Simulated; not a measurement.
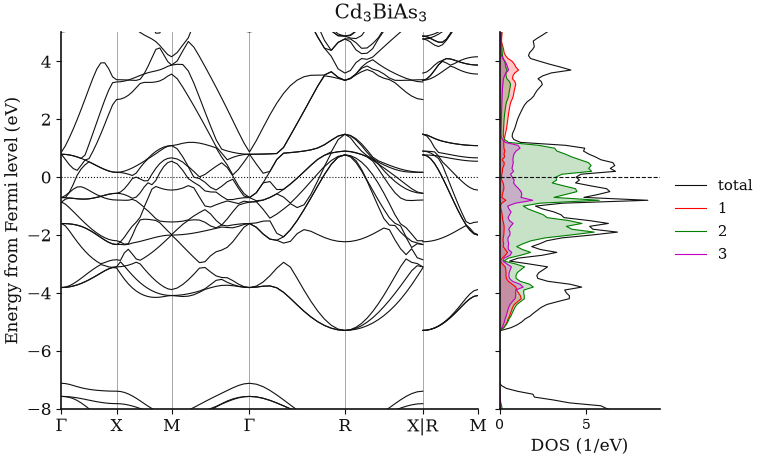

Band structure and density of states. Energies are counted from the Fermi level. The partial curves are projected on Löwdin-orthogonalised atomic shells.

Structure: Cd₃BiAs₃, space group Pm-3m (No. 221), 7 atoms in the cell; a = 5.76 Å, b = 5.76 Å, c = 5.76 Å, α = 90.00°, β = 90.00°, γ = 90.00°.

Method: DFT PBE, scalar-relativistic, plane waves, PAW, no spin polarisation, 8×8×8 k mesh, 420 eV cutoff, Gaussian smearing of 0.1 eV.

Assign each number in the legend. The candidates: As 4p, Bi 6p, Cd 5s.

1 is Cd 5s; 2 is As 4p; 3 is Bi 6p.

Metal, semiconductor or insulator?

A metal: 7 bands cross the Fermi level along this path.

The structure is an invented one, so it need not be a known or stable phase. Spin-orbit coupling is left out, which matters for Bi.

The PBE single point behind this (7 atoms in its input) took 2.4 min of wall time on one thread of Arm Neoverse V1, with a peak memory of 0.96 GiB. The host was shared with other jobs. The program was a development build.
